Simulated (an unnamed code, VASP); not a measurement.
**HfTi31O64 (Hf_Ti, layer 2) in two plane-wave programs**

One calculation is typed for both programs; each brings its own data sets and cutoff. How far apart do they land? The cell is taken from a series of runs on this material, whose earlier steps may have relaxed or scaled it; both programs get it as it stands.

Program: the unnamed code. Level of theory: plane waves, with VASP 6.6.1 beside it; single point at LDA and single point at PBEsol. Results are calculated unless marked as measured.

## (1) The starting structure

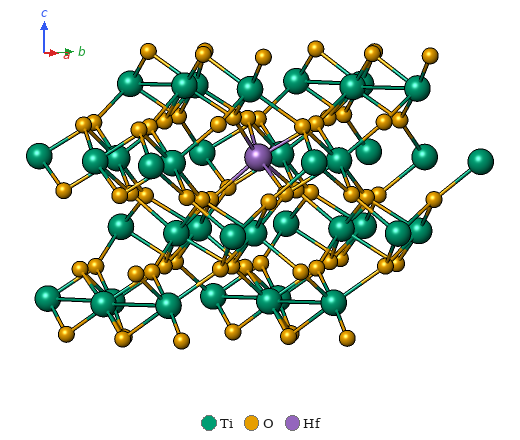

Start, viewed from the side, with the c axis up; titanium teal, oxygen orange, hafnium purple. Some periodic images of atoms are drawn too.

The cell holds 96 atoms: 31 Ti, 64 O and 1 Hf. Cell: a = 9.818 Å, b = 11.039 Å, c = 22.000 Å, α = 90.0°, β = 90.0°, γ = 90.0°. It derives from TiO2 (TiO2 (Pbcn)), repeated 2×2×1. Vacuum lies along c. Nearest the centre at fractional (0.614, 0.675, 0.551): Hf96 at 0.07 Å, O95 at 2.01 Å, O81 at 2.01 Å, O56 at 2.03 Å, O91 at 2.08 Å, O90 at 2.08 Å, O92 at 2.12 Å, Ti15 at 3.02 Å.

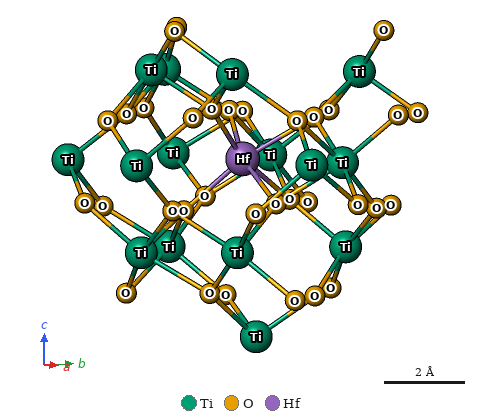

The atoms within 5 Å of the centre.

## (2) VASP: single point, LDA

With cell and atoms fixed, the geometry can't cause a difference; cores, projectors, grids and the points listed under the comparison can.

Lines of VASP's logs that name or quote its potential files are left out.

File INCAR:

```
SYSTEM = HfTi31O64
PREC = Accurate
ENCUT = 520
EDIFF = 1E-06
NELM = 120
ISMEAR = -1
SIGMA = 0.01
LREAL = Auto
ALGO = Normal
GGA = PW92
NBANDS = 456
LASPH = .TRUE.
LORBIT = 11
LWAVE = .FALSE.
LCHARG = .FALSE.
ISIF = 2
GGA_COMPAT = .FALSE.
EFERMI = MIDGAP
NCORE = 2
```

File POSCAR:

```
HfTi31O64
1.0
    9.8183940000      0.0000000000      0.0000000000
    0.0000000000     11.0392380000      0.0000000000
    0.0000000000      0.0000000000     22.0000000000
Ti O Hf
31 64 1
Direct
    0.1410583000      0.1938120200      0.3478452700
    0.3631716000      0.0767756500      0.4491734700
[... 4 atom lines left out ...]
    0.3656239700      0.3278668200      0.5501154800
[... 2 atom lines left out ...]
    0.3603501600      0.5776154400      0.4486661200
[... 3 atom lines left out ...]
    0.3946490100      0.5550779600      0.6531234900
    0.3585745600      0.8277046100      0.5524367700
[... 4 atom lines left out ...]
    0.6096817800      0.4246961300      0.4459249900
[... 2 atom lines left out ...]
    0.8629174800      0.3272008500      0.5500235000
    0.6445827000      0.4373364300      0.6566631700
    0.6407528100      0.6959822000      0.3480756600
    0.8638563400      0.5741443000      0.4485412800
[... 1 atom line left out ...]
    0.6111199000      0.9253470600      0.4497129100
    0.8947767900      0.5513130800      0.6542648600
    0.8689820900      0.8301315300      0.5507759800
    0.6430740700      0.9484432400      0.6517484500
[... 5 atom lines left out ...]
    0.2872297100      0.4405058100      0.4948510700
    0.4555788500      0.4404174500      0.3971034400
[... 7 atom lines left out ...]
    0.4637693200      0.4381575300      0.6035626200
[... 1 atom line left out ...]
    0.4577684400      0.6841109700      0.3939438500
    0.0385581700      0.5599099600      0.4959155400
[... 3 atom lines left out ...]
    0.2870961100      0.9421990300      0.4966763600
    0.4567490000      0.9421289700      0.4001905100
[... 1 atom line left out ...]
    0.4494361800      0.6952771300      0.6057141100
[... 1 atom line left out ...]
    0.2112101800      0.5664349900      0.6062085600
    0.2891867300      0.6906569400      0.5048818400
    0.2042180700      0.8112127800      0.6007413800
[... 1 atom line left out ...]
    0.4600790100      0.9364255000      0.6051379500
    0.0402355400      0.8105006300      0.5049235500
[... 1 atom line left out ...]
    0.5380471100      0.0618184000      0.4957594600
[... 3 atom lines left out ...]
    0.7852968200      0.4422269700      0.4962953700
[... 4 atom lines left out ...]
    0.7108416300      0.0688262200      0.6045681800
[... 1 atom line left out ...]
    0.7085254100      0.3091589500      0.5997829400
    0.7907459700      0.4449859300      0.7029455300
    0.9613428000      0.4324810300      0.6058177100
    0.5384017500      0.3103307800      0.5026706800
[... 1 atom line left out ...]
    0.5317122400      0.5554242900      0.4923782600
    0.7069837200      0.5598584300      0.3996107100
[... 1 atom line left out ...]
    0.7082052000      0.8172476800      0.3952905000
    0.7881955000      0.9409894800      0.4965590800
[... 2 atom lines left out ...]
    0.9586511500      0.6891488700      0.6010792100
    0.5355774500      0.5367713000      0.7035895500
    0.7146610500      0.5618868300      0.6116558600
    0.7957150000      0.6924359700      0.5031141200
    0.7128156900      0.8131510500      0.6010309700
[... 1 atom line left out ...]
    0.9604961700      0.9360644900      0.6061671800
    0.5332958500      0.8144727000      0.5039683800
    0.6161536300      0.6710949600      0.5525420300
```

File KPOINTS:

```
Automatic mesh
0
Gamma
1 1 1
0 0 0
```

PAW data sets: Ti_sv, O and Hf_pv (LDA family, release 64).

On the command line:

```sh
$ mpirun -np 8 vasp_gam
```

What it wrote:

```text
[banner, memory and clock lines left out]
running    8 mpi-ranks, on    1 nodes
[...]
|                                                                             |
|               ----> ADVICE to this user running VASP <----                  |
|                                                                             |
|     You enforced a specific xc type in the INCAR file but a different       |
|     [... a line on the potential file left out ...]
|     I HOPE YOU KNOW WHAT YOU ARE DOING!                                     |
|                                                                             |

 LDA part: xc-table for (Slater(with rela. corr.)+PW92), standard interpolation
 POSCAR, INCAR and KPOINTS ok, starting setup
[...]
entering main loop
       N       E                     dE             d eps       ncg     rms          rms(c)
DAV:   1     0.133880994884E+05    0.13388E+05   -0.43089E+05   944   0.180E+03
DAV:   2     0.175409601260E+04   -0.11634E+05   -0.11079E+05  1000   0.555E+02
DAV:   3    -0.904768794008E+03   -0.26589E+04   -0.26036E+04  1176   0.246E+02
DAV:   4    -0.116128588564E+04   -0.25652E+03   -0.25594E+03  1320   0.813E+01
[...]
DAV:  30    -0.924356588703E+03   -0.61211E-05   -0.23884E-07   560   0.768E-04    0.386E-04
DAV:  31    -0.924356591054E+03   -0.23504E-05   -0.14371E-07   528   0.574E-04    0.229E-04
DAV:  32    -0.924356591456E+03   -0.40208E-06   -0.51950E-08   504   0.428E-04
   1 F= -.92435659E+03 E0= -.92435659E+03  d E =0.000000E+00
```

OUTCAR, selected parts (step 2):

```text
  Total       35.5940811    -11.9977843    -29.7322563     -0.4547014      0.0057463     -0.0628399
  in kB       23.9158673     -8.0613801    -19.9772736     -0.3055165      0.0038610     -0.0422225
  external PRESSURE =      -1.3742621 kB  Pullay stress =       0.0000000 kB

 POSITION                                       TOTAL-FORCE (eV/Angst)
[...]
2.05521      3.49173      8.66560        -0.012534     -0.002087     -0.015765
      2.82013      4.86285     10.88672         0.000042     -0.012942     -0.053903
      4.47305      4.86187      8.73628         0.000588     -0.069589      0.103710
      0.34270      3.26826      6.58499        -0.013890     -0.128384      0.286831
      4.50151      2.14544     13.18470         0.000698     -0.058519     -0.105367
      0.35347      0.55472     15.41508        -0.011810     -0.120171     -0.291362
      2.05912      0.75839     13.31508        -0.008580     -0.005238      0.021828
      2.83561      2.11791     11.07626         0.000286     -0.009013      0.048685
      2.05779      3.42294     13.17352        -0.005844      0.057913     -0.099387
      2.82903      4.95578     15.40404        -0.010873      0.128822     -0.281549
      4.55347      4.83693     13.27838        -0.026734     -0.013129      0.034621
      0.37043      3.43558     11.07638         0.001170      0.019064      0.049248
      4.49455      7.55206      8.66676        -0.007345      0.005975     -0.021402
      0.37858      6.18098     10.91014        -0.004274      0.012792     -0.048663
[...]
-----------------------------------------------------------------------------------
    total drift:                                0.018540      0.022757     -0.043165

  FREE ENERGIE OF THE ION-ELECTRON SYSTEM (eV)
  ---------------------------------------------------
  free  energy   TOTEN  =      -924.3565914560 eV

  energy  without entropy=     -924.3565914560  energy(sigma->0) =     -924.35659146

[... 3 further parts left out ...]
[key lines of the parts left out:]
E-fermi :  -1.6986
```

## (3) the unnamed code: single point, LDA

The unnamed code runs on its PAW soft_1 files.

The same cell, functional (in two slightly different forms), mesh and smearing now go to the unnamed code.

File input.yaml:

```yaml
crystal:
  lattice:
    - [9.818394, 0.0, 0.0]
    - [0.0, 11.039238, 0.0]
    - [0.0, 0.0, 22.0]
  atoms:
    - { symbol: Ti, position: [0.1410583, 0.19381202, 0.34784527] }
    - { symbol: Ti, position: [0.3631716, 0.07677565, 0.44917347] }
[... 4 atom lines left out ...]
    - { symbol: Ti, position: [0.36562397, 0.32786682, 0.55011548] }
[... 2 atom lines left out ...]
    - { symbol: O, position: [0.03803216, 0.06116176, 0.4961438] }
[... 3 atom lines left out ...]
    - { symbol: O, position: [0.28722971, 0.44050581, 0.49485107] }
    - { symbol: O, position: [0.45557885, 0.44041745, 0.39710344] }
[... 4 atom lines left out ...]
    - { symbol: O, position: [0.28880578, 0.19185289, 0.50346639] }
[... 2 atom lines left out ...]
    - { symbol: O, position: [0.46376932, 0.43815753, 0.60356262] }
    - { symbol: O, position: [0.03772769, 0.31121562, 0.50347171] }
    - { symbol: Ti, position: [0.14093458, 0.69615851, 0.34794083] }
    - { symbol: Ti, position: [0.36035016, 0.57761544, 0.44866612] }
[... 1 atom line left out ...]
    - { symbol: Ti, position: [0.11393538, 0.9261953, 0.44962217] }
    - { symbol: Ti, position: [0.11181933, 0.67234514, 0.55225423] }
    - { symbol: Ti, position: [0.39464901, 0.55507796, 0.65312349] }
    - { symbol: Ti, position: [0.35857456, 0.82770461, 0.55243677] }
[... 5 atom lines left out ...]
    - { symbol: O, position: [0.2090406, 0.81698131, 0.39530609] }
    - { symbol: O, position: [0.28709611, 0.94219903, 0.49667636] }
[... 7 atom lines left out ...]
    - { symbol: O, position: [0.28663277, 0.9577769, 0.70059223] }
[... 1 atom line left out ...]
    - { symbol: O, position: [0.04023554, 0.81050063, 0.50492355] }
    - { symbol: Ti, position: [0.64184252, 0.19263063, 0.34710724] }
[... 3 atom lines left out ...]
    - { symbol: Ti, position: [0.61390011, 0.17699142, 0.55002946] }
    - { symbol: Ti, position: [0.89273894, 0.05995653, 0.6521973] }
[... 1 atom line left out ...]
    - { symbol: Ti, position: [0.6445827, 0.43733643, 0.65666317] }
[... 1 atom line left out ...]
    - { symbol: O, position: [0.53804711, 0.0618184, 0.49575946] }
    - { symbol: O, position: [0.70766187, 0.05968912, 0.40014718] }
    - { symbol: O, position: [0.78601281, 0.2018883, 0.29920988] }
[... 1 atom line left out ...]
    - { symbol: O, position: [0.78529682, 0.44222697, 0.49629537] }
    - { symbol: O, position: [0.95650187, 0.44045644, 0.39994018] }
[... 1 atom line left out ...]
    - { symbol: O, position: [0.95858593, 0.19265233, 0.59945006] }
[... 3 atom lines left out ...]
    - { symbol: O, position: [0.70852541, 0.30915895, 0.59978294] }
[... 4 atom lines left out ...]
    - { symbol: Ti, position: [0.86385634, 0.5741443, 0.44854128] }
[... 1 atom line left out ...]
    - { symbol: Ti, position: [0.6111199, 0.92534706, 0.44971291] }
    - { symbol: Hf, position: [0.61615363, 0.67109496, 0.55254203] }
    - { symbol: Ti, position: [0.89477679, 0.55131308, 0.65426486] }
    - { symbol: Ti, position: [0.86898209, 0.83013153, 0.55077598] }
[... 1 atom line left out ...]
    - { symbol: O, position: [0.95917218, 0.6835046, 0.3942919] }
    - { symbol: O, position: [0.53171224, 0.55542429, 0.49237826] }
[... 1 atom line left out ...]
    - { symbol: O, position: [0.78435745, 0.70578618, 0.29983269] }
    - { symbol: O, position: [0.7082052, 0.81724768, 0.3952905] }
[... 2 atom lines left out ...]
    - { symbol: O, position: [0.53480423, 0.79843993, 0.29976208] }
    - { symbol: O, position: [0.95865115, 0.68914887, 0.60107921] }
    - { symbol: O, position: [0.53557745, 0.5367713, 0.70358955] }
    - { symbol: O, position: [0.71466105, 0.56188683, 0.61165586] }
    - { symbol: O, position: [0.795715, 0.69243597, 0.50311412] }
[... 1 atom line left out ...]
    - { symbol: O, position: [0.78529787, 0.96000518, 0.70087044] }
    - { symbol: O, position: [0.96049617, 0.93606449, 0.60616718] }
    - { symbol: O, position: [0.53329585, 0.8144727, 0.50396838] }
basis:
  ecutwfc: 420
  xc_grid: 2
hamiltonian:
  xc: lda
  pseudopotentials: { kind: paw, paw: { folder: soft_1 }, xc_functional: pbe }
kpoints:
  mp_grid: { grid: [1, 1, 1] }
scf:
  occupations: { method: fermi_dirac, width: 0.01 }
  max_iter: 100
output:
  forces: true
  eigenvalues: true
  eigenstates: { localisation: true }
  populations: true
checkpoint:
  write: "../layer2_M0.point.lda.run"
  compress: false
  write_wavefunctions: false
  write_every: 100000
```

On the command line:

```sh
$ dft run input.yaml --threads 32 --pin off --max-ram 84787MiB --backend cuda --events-out ev --progress --plain --runs-dir out --max-vram 78GiB
```

What it wrote:

```text
Engine: dft, aarch64-unknown-linux-gnu
[...]
Pseudopotential: Ti, paw, valence charge 12, recommended cutoff 420 eV (normal), soft_1/Ti.paw
Pseudopotential: O, paw, valence charge 6, recommended cutoff 420 eV (normal), soft_1/O.paw
Pseudopotential: Hf, paw, valence charge 26, recommended cutoff 420 eV (normal), soft_1/Hf.paw
Functional definition: SPW92
[...]
Crystal: 96 atoms, lattice volume = 2384.527 Å³
Basis set: ecut = 420 eV, 46709 PW (Γ), exchange–correlation on 144×150×300 points (8 copies of the dense FFT grid, shifted against one another)
Bands: 487, of which v1, the nominal top of the filled ones, is band 391 counted from 1 (390 counted from 0)
[...]
Space group: P1 (ITA 1), of the structure as read, at distance tolerance 1.3e-4 Å
[...]
preconditioner: auto → Resta (q_TF=auto, 2.266 Å⁻¹)  ε∞=2.2  [insulator: Δε(μ)=6.189 eV  Ē_g=18.744 eV  σ=0.010 eV  W_gap=1.00  n_scr=470 (ndim 8)  ℏωp=20.4 eV  f_vac=0.520  D(μ)=0.00/eV (n_scr^D=0)   [...]
SCF iter   2: F=—  HF=-127168.252912 eV  |F-HF|=—  |Δ(HF+E_count)|=    6.73e1  Δρ=1.62e-1  dr2=6.88e2  ethr=3.10e-3  ⟨swp⟩=6.0  Hψ=1228  notcnv=0  defer=92
[...]
SCF iter  15: F=—  HF=-127095.208551 eV  |F-HF|=—  |Δ(HF+E_count)|=   1.36e-7  Δρ=2.60e-6  dr2=1.40e-7  ethr=2.31e-10  ⟨swp⟩=2.0  Hψ=609  notcnv=0  defer=92
SCF iter  16: F=-127095.208551 eV  HF=-127095.208551 eV  |F-HF|=2.15e-8  |Δ(HF+E_count)|=   8.75e-9  Δρ=1.40e-6  dr2=3.74e-8  ethr=1.28e-11  ⟨swp⟩=15.0  Hψ=2666  notcnv=0
SCF 1 converged in 16 iterations: F = -127095.208551 eV  dr2 = 3.74e-8
[...]
SCF converged after 16 iterations
[...]
--- Löwdin populations: 96 sites ---
[...]
spilling = 0.003381 (of n_electrons = 782.000000)
[...]
```

Wall time 2.3 s (1 × NVIDIA GB200 (shared by up to 2 runs) with 32 threads of Arm Neoverse V2, shared host); peak memory 1.6 GiB.

## (4) Comparison

Known differences besides the PAW data sets themselves: the data sets differ in valence electrons: 782 a cell in the unnamed code, 766 in VASP; the data sets hold 782 valence electrons in the unnamed code (PAW soft_1 files) and 766 in VASP; the cutoff is 420 eV in the unnamed code and 520 eV in VASP (PREC = Accurate, projectors in real space); the unnamed code makes its cores anew for this functional, VASP keeps those of its LDA data sets. Total energies have different zeros and are not compared.

Compared:

```
              quantity  unnamed  VASP  difference
gap on the k mesh (eV)   2.423  2.395      +0.028
```

Forces on 10 of the 96 atoms, picked by the larger force of the two programs (eV/Å; atoms numbered as in POSCAR):

| atom | unnamed code x, y, z | VASP x, y, z |
| --- | --- | --- |
| O35 | -0.096, 0.173, 0.426 | -0.009, 0.127, 0.286 |
| O41 | -0.098, -0.170, -0.429 | -0.012, -0.120, -0.291 |
| O51 | -0.094, 0.163, 0.430 | -0.010, 0.121, 0.292 |
| O55 | -0.101, -0.171, 0.425 | -0.017, -0.124, 0.286 |
| O57 | -0.104, -0.166, -0.430 | -0.017, -0.127, -0.297 |
| O61 | -0.104, 0.163, -0.429 | -0.016, 0.123, -0.293 |
| O67 | -0.105, 0.169, 0.425 | -0.016, 0.124, 0.285 |
| O71 | -0.095, -0.160, 0.431 | -0.015, -0.119, 0.292 |
| O83 | -0.099, 0.165, 0.429 | -0.011, 0.127, 0.291 |
| O93 | -0.093, 0.160, -0.432 | -0.009, 0.114, -0.295 |

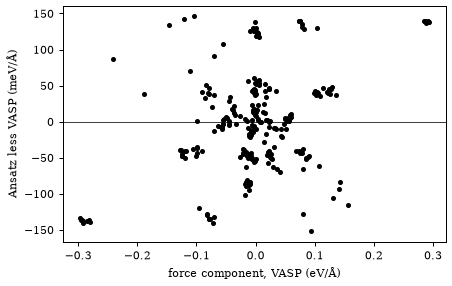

Difference of the force components against their size.

The forces differ by 70 meV/Å r.m.s., which is 77.2 % of the r.m.s. force of 0.09 eV/Å (both taken over all components).

(Continued in part 2 of 2.)

[Lines on the potential files, build, host, timing and source positions are cut from VASP's logs without a mark.]

[Logs are printed without paths, hosts, clocks, repeated set-up lines and the standing remarks that a program may print on its own settings, such as how far it seeks lower states.]

[Hosts, paths, dates, database ids (printed as entryN), source tags and the programs' standing remarks are cut or masked in the printed files.]
